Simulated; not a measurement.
# SrPd2: from the listed structure to its properties, part 2 of 3

Aim: for SrPd2, find the equilibrium cell, compute bands, density of states and charges and fit an equation of state.

DFT PBEsol, scalar-relativistic, plane waves, PAW. Earlier steps stand in the parts before.

## Step 3: Full relaxation

input.yaml

```yaml
crystal:
  lattice:
    - [0.0, 3.913, 3.913]
    - [3.913, 0.0, 3.913]
    - [3.913, 3.913, 0.0]
  atoms:
    - { symbol: Sr, position: [0.5, 0.5, 0.5] }
    - { symbol: Sr, position: [0.75, 0.75, 0.75] }
    - { symbol: Pd, position: [0.125, 0.125, 0.125] }
    - { symbol: Pd, position: [0.625, 0.125, 0.125] }
    - { symbol: Pd, position: [0.125, 0.125, 0.625] }
    - { symbol: Pd, position: [0.125, 0.625, 0.125] }
basis:
  ecutwfc: 420
kpoints:
  mp_grid: { grid: [8, 8, 8] }
hamiltonian:
  xc: pbesol
scf:
  occupations: { method: gaussian, width: 0.1 }
output:
  forces: true
  stress: true
  eigenvalues: true
  write_density: true
  write_potential: true
  elf: true
  volumetric_format: npy
relax:
  adjacent_minimum: "off"
  f_tol: 0.005
  max_steps: 80
  cell: { stress_tol: 0.05 }
```

Launch:

```bash
$ dft run input.yaml --threads 1 --pin off --max-ram 2560MiB --backend cpu --events-out ev --progress --plain --runs-dir out
```

What it wrote:

```text
Warning: RAYON_NUM_THREADS=1 ignored (pool sized by the plan → 1); use --threads N
Engine: dft, aarch64-unknown-linux-gnu
Pseudopotentials: kind: paw
Pseudopotential: Sr, paw, valence charge 10, recommended cutoff 420 eV (normal), Sr.paw
Pseudopotential: Pd, paw, valence charge 18, recommended cutoff 420 eV (normal), Pd.paw
Functional definition: PBEsol
  exchange = pbesol_x
  correlation = pbesol_c
Crystal: 6 atoms, lattice volume = 119.828 Å³
Basis set: ecut = 420 eV, 2397 PW (Γ), exchange–correlation on 80×80×80 points (8 copies of the dense FFT grid, shifted against one another)
Bands: 56, of which v1, the nominal top of the filled ones, is band 46 counted from 1 (45 counted from 0)
Symmetry: 48 space group operations
Space group: Fd-3m (ITA 227), of the structure as read, at distance tolerance 4.9e-5 Å
k-points: 29 of 512
Non-local potential: Sr, projectors of the file, l = 0: 3, l = 1: 2, l = 2: 2
Non-local potential: Pd, projectors of the file, l = 0: 2, l = 1: 2, l = 2: 2, l = 3: 1
PAW form: soft (Blöchl's): semilocal exchange-correlation on the pseudo side does not see the compensation charge
PAW frozen core: Sr, regenerated for the run's functional, and the local potential with it (the file was generated under x = pbe(κ = 0.804, μ = 0.2195149727645171), c = pbe(β = 0.06672455060314922))
PAW frozen core: Pd, regenerated for the run's functional, and the local potential with it (the file was generated under x = pbe(κ = 0.804, μ = 0.2195149727645171), c = pbe(β = 0.06672455060314922))
PAW one-centre angular grid: Sr, 110 points (default); XC on 64 Gauss nodes
PAW one-centre angular grid: Pd, 590 points (default); XC on 64 Gauss nodes
Initial density: superposition of atomic densities (neutral atoms: chi_scale 0, normalization atom), corrected by the library's trained network
Initial wavefunctions: pseudopotential atomic-orbital guess
Functional: x = pbesol(κ = 0.804, μ = 0.12345679012345678), c = pbesol(β = 0.046)
SCF iter   1: F=—  HF=-34614.783405 eV  |F-HF|=—  |Δ(HF+E_count)|=         —  Δρ=8.05e-3  dr2=6.29e-2  ethr=1.77e-3  ⟨swp⟩=8.6  Hψ=7434  notcnv=0  defer=1
preconditioner: auto → Kerker (q_TF=auto, 2.611 Å⁻¹)  [metal: Δε(μ)=0.065 eV  Ē_g=8.757 eV  σ=0.100 eV  W_gap=0.35  n_scr=26 (ndim 8)  ℏωp=25.4 eV  f_vac=0.000  D(μ)=2.76/eV (n_scr^D=14)]
SCF iter   2: F=—  HF=-34614.776431 eV  |F-HF|=—  |Δ(HF+E_count)|=   6.97e-3  Δρ=4.71e-3  dr2=3.25e-2  ethr=6.84e-5  ⟨swp⟩=2.1  Hψ=2254  notcnv=0  defer=1
SCF iter   3: F=—  HF=-34614.771551 eV  |F-HF|=—  |Δ(HF+E_count)|=   4.88e-3  Δρ=1.70e-3  dr2=3.15e-3  ethr=3.53e-5  ⟨swp⟩=2.0  Hψ=2127  notcnv=0  defer=1
SCF iter   4: F=—  HF=-34614.771056 eV  |F-HF|=—  |Δ(HF+E_count)|=   4.95e-4  Δρ=2.40e-4  dr2=1.75e-4  ethr=3.43e-6  ⟨swp⟩=2.0  Hψ=2126  notcnv=0  defer=1
SCF iter   5: F=—  HF=-34614.771039 eV  |F-HF|=—  |Δ(HF+E_count)|=   1.70e-5  Δρ=1.49e-4  dr2=9.48e-5  ethr=1.91e-7  ⟨swp⟩=1.0  Hψ=1558  notcnv=0  defer=1
SCF iter   6: F=—  HF=-34614.771020 eV  |F-HF|=—  |Δ(HF+E_count)|=   1.88e-5  Δρ=1.15e-4  dr2=4.20e-5  ethr=1.03e-7  ⟨swp⟩=1.0  Hψ=1558  notcnv=0  defer=1
SCF iter   7: F=—  HF=-34614.771012 eV  |F-HF|=—  |Δ(HF+E_count)|=   7.92e-6  Δρ=1.37e-5  dr2=5.60e-7  ethr=4.56e-8  ⟨swp⟩=2.0  Hψ=1956  notcnv=0  defer=1
SCF iter   8: F=-34614.771012 eV  HF=-34614.771012 eV  |F-HF|=8.95e-10  |Δ(HF+E_count)|=   9.30e-8  Δρ=1.47e-6  dr2=3.19e-9  ethr=1.09e-10  ⟨swp⟩=15.3  Hψ=12285  notcnv=0
SCF 1 converged in 8 iterations: F = -34614.771012 eV  dr2 = 3.19e-9
relax step   1: F+E_penalty+E_count = -34614.77101192 eV  Δ(F+E_penalty+E_count) = +0.000e0 eV  max|allowed force component| = 4.722e-18 eV/Å  Δτ_max = 0.0000 Å  P = -1.761 GPa  Ω = 119.828 Å³  (8 SCF iters, dr2 threshold 1.00e-7 eV, accepted)
Crystal: 6 atoms, lattice volume = 115.877 Å³
Basis set: ecut = 420 eV, 2229 PW (Γ), exchange–correlation on 80×80×80 points (8 copies of the dense FFT grid, shifted against one another)
Initial density: handed on by an earlier stage of this run
Initial wavefunctions: those handed on with the density
iter 1 solved again at ethr=2.39e-4 eV; its pass at ethr=3.10e-3 eV (dr2=2.20e-1 eV) is discarded
SCF iter   1: F=—  HF=-34614.814203 eV  |F-HF|=—  |Δ(HF+E_count)|=         —  Δρ=9.59e-3  dr2=2.20e-1  ethr=2.39e-4  ⟨swp⟩=1.0  Hψ=7497  notcnv=0
preconditioner: auto → Kerker (q_TF=auto, 2.625 Å⁻¹)  [metal: Δε(μ)=0.073 eV  Ē_g=8.859 eV  σ=0.100 eV  W_gap=0.39  n_scr=26 (ndim 8)  ℏωp=25.8 eV  f_vac=0.000  D(μ)=2.76/eV (n_scr^D=14)]
SCF iter   2: F=—  HF=-34614.788297 eV  |F-HF|=—  |Δ(HF+E_count)|=   2.59e-2  Δρ=4.20e-3  dr2=5.64e-2  ethr=2.39e-4  ⟨swp⟩=1.0  Hψ=1624  notcnv=0
SCF iter   3: F=—  HF=-34614.778412 eV  |F-HF|=—  |Δ(HF+E_count)|=   9.88e-3  Δρ=1.12e-3  dr2=5.75e-3  ethr=6.13e-5  ⟨swp⟩=1.3  Hψ=1651  notcnv=0
SCF iter   4: F=—  HF=-34614.777050 eV  |F-HF|=—  |Δ(HF+E_count)|=   1.36e-3  Δρ=3.86e-4  dr2=2.12e-4  ethr=6.25e-6  ⟨swp⟩=2.0  Hψ=2123  notcnv=0
SCF iter   5: F=—  HF=-34614.777012 eV  |F-HF|=—  |Δ(HF+E_count)|=   3.88e-5  Δρ=8.40e-5  dr2=8.56e-6  ethr=2.30e-7  ⟨swp⟩=2.1  Hψ=2277  notcnv=0
SCF iter   6: F=—  HF=-34614.777013 eV  |F-HF|=—  |Δ(HF+E_count)|=   1.25e-6  Δρ=2.18e-5  dr2=6.53e-7  ethr=9.30e-9  ⟨swp⟩=2.0  Hψ=2344  notcnv=0
SCF iter   7: F=-34614.777013 eV  HF=-34614.777013 eV  |F-HF|=8.48e-9  |Δ(HF+E_count)|=   1.54e-8  Δρ=4.42e-6  dr2=2.15e-8  ethr=6.52e-10  ⟨swp⟩=12.3  Hψ=12277  notcnv=0
SCF 2 converged in 7 iterations: F = -34614.777013 eV  dr2 = 2.15e-8
relax step   2: F+E_penalty+E_count = -34614.77701277 eV  Δ(F+E_penalty+E_count) = -6.001e-3 eV  max|allowed force component| = 1.079e-17 eV/Å  Δτ_max = 0.0000 Å  P = +1.426 GPa  Ω = 115.877 Å³  energy of the carried Pulay correction = +5.491e-4 eV  (7 SCF iters, dr2 threshold 6.00e-7 eV, accepted)
Crystal: 6 atoms, lattice volume = 117.612 Å³
Basis set: ecut = 420 eV, 2277 PW (Γ), exchange–correlation on 80×80×80 points (8 copies of the dense FFT grid, shifted against one another)
iter 1 solved again at ethr=4.47e-5 eV; its pass at ethr=3.10e-3 eV (dr2=4.12e-2 eV) is discarded
SCF iter   1: F=—  HF=-34614.791497 eV  |F-HF|=—  |Δ(HF+E_count)|=         —  Δρ=4.18e-3  dr2=4.23e-2  ethr=4.47e-5  ⟨swp⟩=1.0  Hψ=6856  notcnv=0
preconditioner: auto → Kerker (q_TF=auto, 2.619 Å⁻¹)  [metal: Δε(μ)=0.061 eV  Ē_g=8.922 eV  σ=0.100 eV  W_gap=0.31  n_scr=26 (ndim 8)  ℏωp=25.6 eV  f_vac=0.000  D(μ)=2.63/eV (n_scr^D=14)]
SCF iter   2: F=—  HF=-34614.786434 eV  |F-HF|=—  |Δ(HF+E_count)|=   5.06e-3  Δρ=1.86e-3  dr2=1.14e-2  ethr=4.47e-5  ⟨swp⟩=1.0  Hψ=1624  notcnv=0
SCF iter   3: F=—  HF=-34614.784388 eV  |F-HF|=—  |Δ(HF+E_count)|=   2.05e-3  Δρ=5.02e-4  dr2=1.19e-3  ethr=1.24e-5  ⟨swp⟩=1.2  Hψ=1650  notcnv=0
SCF iter   4: F=—  HF=-34614.784101 eV  |F-HF|=—  |Δ(HF+E_count)|=   2.88e-4  Δρ=1.81e-4  dr2=4.80e-5  ethr=1.30e-6  ⟨swp⟩=2.0  Hψ=2127  notcnv=0
SCF iter   5: F=—  HF=-34614.784086 eV  |F-HF|=—  |Δ(HF+E_count)|=   1.50e-5  Δρ=4.07e-5  dr2=2.28e-6  ethr=5.21e-8  ⟨swp⟩=2.0  Hψ=2253  notcnv=0
SCF iter   6: F=-34614.784086 eV  HF=-34614.784086 eV  |F-HF|=1.40e-7  |Δ(HF+E_count)|=   1.97e-7  Δρ=1.11e-5  dr2=2.09e-7  ethr=6.52e-10  ⟨swp⟩=13.4  Hψ=13116  notcnv=0
SCF 3 converged in 6 iterations: F = -34614.784086 eV  dr2 = 2.09e-7
relax step   3: F+E_penalty+E_count = -34614.78408580 eV  Δ(F+E_penalty+E_count) = -7.073e-3 eV  max|allowed force component| = 1.542e-17 eV/Å  Δτ_max = 0.0000 Å  P = -0.053 GPa  Ω = 117.612 Å³  energy of the carried Pulay correction = +3.057e-4 eV  (6 SCF iters, dr2 threshold 6.00e-7 eV, accepted)
Crystal: 6 atoms, lattice volume = 117.549 Å³
iter 1 solved again at ethr=5.84e-8 eV; its pass at ethr=3.10e-3 eV (dr2=5.37e-5 eV) is discarded
SCF iter   1: F=—  HF=-34614.784120 eV  |F-HF|=—  |Δ(HF+E_count)|=         —  Δρ=1.61e-4  dr2=6.17e-5  ethr=5.84e-8  ⟨swp⟩=2.0  Hψ=6443  notcnv=0
preconditioner: auto → Kerker (q_TF=auto, 2.619 Å⁻¹)  [metal: Δε(μ)=0.046 eV  Ē_g=8.879 eV  σ=0.100 eV  W_gap=0.26  n_scr=26 (ndim 8)  ℏωp=25.6 eV  f_vac=0.000  D(μ)=2.67/eV (n_scr^D=14)]
SCF iter   2: F=—  HF=-34614.784117 eV  |F-HF|=—  |Δ(HF+E_count)|=   2.75e-6  Δρ=6.88e-5  dr2=1.56e-5  ethr=5.84e-8  ⟨swp⟩=1.0  Hψ=1624  notcnv=0
SCF iter   3: F=—  HF=-34614.784109 eV  |F-HF|=—  |Δ(HF+E_count)|=   8.42e-6  Δρ=2.02e-5  dr2=1.90e-6  ethr=1.69e-8  ⟨swp⟩=1.0  Hψ=1625  notcnv=0
SCF iter   4: F=—  HF=-34614.784105 eV  |F-HF|=—  |Δ(HF+E_count)|=   3.31e-6  Δρ=7.71e-6  dr2=8.46e-8  ethr=2.07e-9  ⟨swp⟩=2.0  Hψ=2051  notcnv=0
iter 5 did not close the SCF: its close was put off for the readings that it lacked (scf_convergence_deferred on its scf_iter line)
SCF iter   5: F=-34614.784105 eV  HF=-34614.784105 eV  |F-HF|=1.43e-9  |Δ(HF+E_count)|=   2.24e-8  Δρ=1.76e-6  dr2=3.70e-9  ethr=9.19e-11  ⟨swp⟩=2.0  Hψ=2255  notcnv=0
SCF iter   6: F=-34614.784105 eV  HF=-34614.784105 eV  |F-HF|=7.28e-11  |Δ(HF+E_count)|=  2.04e-10  Δρ=3.83e-7  dr2=1.94e-10  ethr=4.03e-12  ⟨swp⟩=5.9  Hψ=9454  notcnv=0
SCF 4 converged in 6 iterations: F = -34614.784105 eV  dr2 = 1.94e-10
relax step   4: F+E_penalty+E_count = -34614.78410530 eV  Δ(F+E_penalty+E_count) = -1.950e-5 eV  max|allowed force component| = 9.637e-18 eV/Å  Δτ_max = 0.0000 Å  P = -0.002 GPa  Ω = 117.549 Å³  energy of the carried Pulay correction = +3.145e-4 eV  (6 SCF iters, dr2 threshold 6.93e-9 eV, accepted)
Initial wavefunctions: pseudopotential atomic-orbital guess (no wavefunctions were taken with the density)
iter 1 solved again at ethr=1.17e-5 eV; its pass at ethr=3.10e-3 eV (dr2=1.07e-2 eV) is discarded
SCF iter   1: F=—  HF=-34614.783739 eV  |F-HF|=—  |Δ(HF+E_count)|=         —  Δρ=2.85e-5  dr2=5.14e-7  ethr=1.17e-5  ⟨swp⟩=2.4  Hψ=9951  notcnv=0
eigensolver tolerance schedule: the retry pair's looser diagonalisation over-reported the residual by 20890.90 of it (diagonalisation noise at an unbounded share of the residual, at the tolerance the schedule requests for it); recorded, not acted on — ethr = c·dr2/N_el stays at c = 1.0e-1
preconditioner: auto → Kerker (q_TF=auto, 2.619 Å⁻¹)  [metal: Δε(μ)=0.045 eV  Ē_g=8.880 eV  σ=0.100 eV  W_gap=0.25  n_scr=26 (ndim 8)  ℏωp=25.6 eV  f_vac=0.000  D(μ)=2.66/eV (n_scr^D=14)]
SCF iter   2: F=—  HF=-34614.783783 eV  |F-HF|=—  |Δ(HF+E_count)|=   4.42e-5  Δρ=1.23e-5  dr2=1.16e-7  ethr=5.59e-10  ⟨swp⟩=3.8  Hψ=4757  notcnv=0
SCF iter   3: F=—  HF=-34614.783783 eV  |F-HF|=—  |Δ(HF+E_count)|=   1.87e-9  Δρ=6.18e-6  dr2=3.23e-8  ethr=1.26e-10  ⟨swp⟩=1.0  Hψ=1624  notcnv=0
SCF iter   4: F=—  HF=-34614.783783 eV  |F-HF|=—  |Δ(HF+E_count)|=   1.08e-9  Δρ=7.50e-7  dr2=1.91e-9  ethr=3.51e-11  ⟨swp⟩=1.8  Hψ=1965  notcnv=0
SCF iter   5: F=—  HF=-34614.783783 eV  |F-HF|=—  |Δ(HF+E_count)|=  3.93e-10  Δρ=4.02e-7  dr2=5.25e-10  ethr=2.08e-12  ⟨swp⟩=1.5  Hψ=1712  notcnv=0
SCF iter   6: F=—  HF=-34614.783783 eV  |F-HF|=—  |Δ(HF+E_count)|=  1.02e-10  Δρ=1.94e-7  dr2=9.22e-11  ethr=1.00e-12  ⟨swp⟩=1.1  Hψ=1627  notcnv=0
SCF iter   7: F=-34614.783783 eV  HF=-34614.783783 eV  |F-HF|=2.18e-11  |Δ(HF+E_count)|=  2.18e-11  Δρ=4.83e-8  dr2=5.82e-12  ethr=1.00e-12  ⟨swp⟩=7.4  Hψ=7336  notcnv=0
SCF 5 converged in 7 iterations: F = -34614.783783 eV  dr2 = 5.82e-12
relax step   5: F+E_penalty+E_count = -34614.78378326 eV  Δ(F+E_penalty+E_count) = +3.220e-4 eV  max|allowed force component| = 1.253e-17 eV/Å  Δτ_max = 0.0000 Å  P = +0.002 GPa  Ω = 117.549 Å³  stress off target by 2.11e-3 GPa  SCF on the basis re-selected at this cell (its energy is not comparable with the rows above)  (7 SCF iters)
basis re-selected at this cell: Δ(F+E_penalty+E_count) = +3.220e-4 eV, ΔP = +0.004 GPa vs the last step (what re-selecting the basis moved, of the pressure what is left beyond the Pulay correction that the steps carried, after the strain that the cell walked since its last selection, with what the two solves' SCF thresholds leave and, on support functions, any second-order correction that the steps lacked; it is no measure of the basis error at this ecutwfc). This SCF's stress stands 2.11e-3 GPa from its target on what of the cell is left free (relax.cell.stress_tol is 5.00e-2 GPa) and its largest allowed force component is 1.25e-17 eV/Å (relax.f_tol is 5.00e-3 eV/Å): within both
SCF converged after 7 iterations
Free energy (F): -34614.783783 eV
Harris-Foulkes:  -34614.783783 eV  (|F-HF|=2.18e-11)
Internal energy: -34614.770458 eV  (E = F + TS)
E sigma→0 (E₀):  -34614.777121 eV
Entropy (-TS):   -0.013325 eV (-2.221 meV/atom)
Fermi energy:    15.035040 eV
--- Per-component energies (eV) ---
  E_band       = -947.214437
  E_kinetic    = 2556.662832
  E_local      = -10967.420811  (includes V_loc(G=0)·N_el)
  E_nonlocal   = 1282.210531
  E_hartree    = 4380.004461
  E_xc         = -1017.903740
  E_vxc        = -1172.811512  (∫ρ·V_xc dr)
  E_paw        = -20030.033572  (= ΣΔE_a)
  E_vpaw       = -1405.865436  (= ΣTr[D̂ρ^β])
  E_aug_tail   = 0.000823  (compensation charges beyond the density's cutoff)
  E_ewald      = -10819.769775
  E_core_change = 1.478791  (= ΣΔE_core)
  E_smearing   = -0.013325  (= −TS)
  E_closure    = 0.000000  (closes the sum)
  Σ components = -34614.783783   (vs F -34614.783783, Δ=0.00e0)
--- Forces (eV/Å), atoms counted from 1 ---
  atom   1  Sr     0.00000000    -0.00000000     0.00000000
  atom   2  Sr    -0.00000000     0.00000000    -0.00000000
  atom   3  Pd     0.00000000    -0.00000000    -0.00000000
  atom   4  Pd     0.00000000    -0.00000000     0.00000000
  atom   5  Pd     0.00000000    -0.00000000    -0.00000000
  atom   6  Pd     0.00000000    -0.00000000    -0.00000000
  max |Σ_I F_I| component: 1.16e-18 eV/Å
--- Stress (GPa, compression-positive) ---
        0.002111       0.000000       0.000000
        0.000000       0.002111       0.000000
        0.000000      -0.000000       0.002111
  P = ⅓ Tr σ = 0.0021 GPa (0.021 kbar)
--- Band table (eV; the first three rows and the last of 29) ---
  k-point 0: bands = ["-69.0384", "-69.0010", "-69.0010", "-69.0010", "-35.0120", "-34.8555", "-34.8555", "-34.8555", "-34.8091", "-34.8091", "-34.6879", "-34.6879", "-34.6879", "-34.6450", "-34.6450", "-34.6450", "-20.0615", "-19.8761", "-2.3778", "-2.3778", "-2.3778", "-1.8992", "-1.8992", "-1.8992", "8.8302", "10.2079", "10.6257", "10.6257", "10.6257", "11.3100", "11.3100", "11.6914", "11.6914", "11.6914", "13.4296", "13.4296", "13.4296", "13.5114", "13.5114", "13.5114", "13.5410", "13.5410", "15.0585", "15.0585", "15.0585", "15.4643", "15.4643", "16.0870", "16.0870", "16.0870", "16.6649", "18.1684", "18.1684", "18.1684", "22.1815", "22.1815"]
  k-point 1: bands = ["-69.0373", "-69.0020", "-69.0010", "-69.0010", "-35.0035", "-34.8530", "-34.8517", "-34.8517", "-34.8070", "-34.8070", "-34.6921", "-34.6921", "-34.6879", "-34.6564", "-34.6467", "-34.6467", "-20.0561", "-19.8814", "-2.3853", "-2.3853", "-2.3760", "-1.9062", "-1.8903", "-1.8903", "8.9714", "10.3100", "10.6694", "10.6889", "10.6889", "11.3486", "11.3486", "11.6335", "11.7112", "11.7112", "13.3189", "13.3189", "13.3770", "13.4215", "13.4714", "13.4714", "13.5154", "13.5154", "14.6377", "14.6377", "15.0585", "15.6727", "15.7832", "15.7832", "16.2413", "16.3611", "16.3611", "18.1033", "18.1033", "18.7130", "22.0196", "22.0196"]
  k-point 2: bands = ["-69.0345", "-69.0049", "-69.0010", "-69.0010", "-34.9820", "-34.8437", "-34.8433", "-34.8433", "-34.7989", "-34.7989", "-34.7057", "-34.7057", "-34.6881", "-34.6879", "-34.6498", "-34.6498", "-20.0415", "-19.8958", "-2.4024", "-2.4024", "-2.3815", "-1.9116", "-1.8702", "-1.8702", "9.3422", "10.5817", "10.8056", "10.8457", "10.8457", "11.4678", "11.4678", "11.5097", "11.7950", "11.7950", "13.0126", "13.0352", "13.0352", "13.3118", "13.3118", "13.4022", "13.5016", "13.5016", "14.0642", "14.0642", "14.4625", "15.0584", "16.1511", "16.3385", "16.3385", "16.7679", "16.7679", "17.9472", "17.9472", "19.2379", "21.7199", "21.7199"]
  k-point 28: bands = ["-69.0197", "-69.0197", "-69.0010", "-69.0010", "-34.8781", "-34.8781", "-34.8099", "-34.8099", "-34.7645", "-34.7645", "-34.7608", "-34.7608", "-34.7114", "-34.7114", "-34.6757", "-34.6757", "-19.9685", "-19.9685", "-2.5005", "-2.5005", "-2.1430", "-2.1430", "-1.7770", "-1.7770", "10.8580", "10.8580", "11.3109", "11.3109", "11.5000", "11.5000", "11.6749", "11.6749", "12.1947", "12.1947", "12.3170", "12.3170", "12.5712", "12.5712", "12.7250", "12.7250", "13.2385", "13.2385", "13.3160", "13.3160", "14.0286", "14.0286", "15.4218", "15.4218", "17.7377", "17.7377", "18.0968", "18.0968", "19.2535", "19.2535", "20.6583", "20.6583"]
--- Relaxed structure (4 steps of the walk, 4 accepted, 1 SCFs on fresh bases) ---
  F+E_penalty+E_count = -34614.78378326 eV   max|allowed force component| = 1.253e-17 eV/Å   (the final SCF, on the basis selected at the relaxed cell)
  cell:  # Å, volume = 117.5493 Å³
    - [1.2738430082238973e-34, 3.8880335208809678, 3.8880335208809678]
    - [3.8880335208809678, -1.0031513689763194e-34, 3.8880335208809678]
    - [3.8880335208809678, 3.8880335208809678, -2.388455640419809e-35]
  atoms:
    - { symbol: Sr, position: [0.5, 0.5, 0.5] }
    - { symbol: Sr, position: [0.75, 0.75, 0.75] }
    - { symbol: Pd, position: [0.125, 0.125, 0.125] }
    - { symbol: Pd, position: [0.625, 0.125, 0.125] }
    - { symbol: Pd, position: [0.125, 0.125, 0.625] }
    - { symbol: Pd, position: [0.125, 0.625, 0.125] }
```

Wall time 51 s (1 thread of Arm Neoverse V2, shared host); peak memory 0.46 GiB.

Step by step:

```csv
step,energy from step 1 (eV/cell),largest force component (eV/Å),pressure (GPa),volume (Å³)
1,0.0000,0.0000,-1.76,119.83
2,-0.0060,0.0000,1.43,115.88
3,-0.0131,0.0000,-0.05,117.61
4,-0.0131,0.0000,0.00,117.55
5,-0.0128,0.0000,0.00,117.55
```

Step 1 is the start. Step 5 repeats the geometry before it on a plane-wave basis chosen anew for that cell, so its energy need not be comparable with the rows above.

Lengths and angles in the start's conventional setting:

|  | before | after | change |
| --- | --- | --- | --- |
| a (Å) | 7.826 | 7.776 | -0.6 % |
| b (Å) | 7.826 | 7.776 | -0.6 % |
| c (Å) | 7.826 | 7.776 | -0.6 % |
| volume (Å³/atom) | 19.97 | 19.59 | -1.9 % |
| shortest distance (Å) | 2.767 | 2.749 | -0.6 % |
| space group (0.01 Å) | Fd-3m | Fd-3m | same |

The run keeps the 48 symmetry operations of the start, so it could not have lowered the symmetry.

The maps below are laid out on this run's own conventional cell (a, b, c = 7.776, 7.776, 7.776 Å).

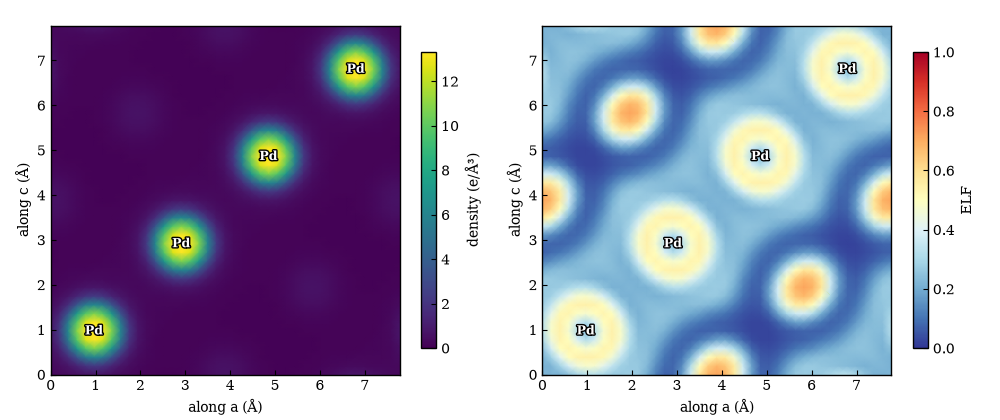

Density (left) and ELF (right) in a lattice plane of the grid's cell (edges 7.78 and 7.78 Å, at 0.125 of the third edge), which holds Pd. Only atoms in the plane are labelled. Both are smooth fields of the valence electrons: close to the nuclei they are not physical.

[end of part 2 of 3]
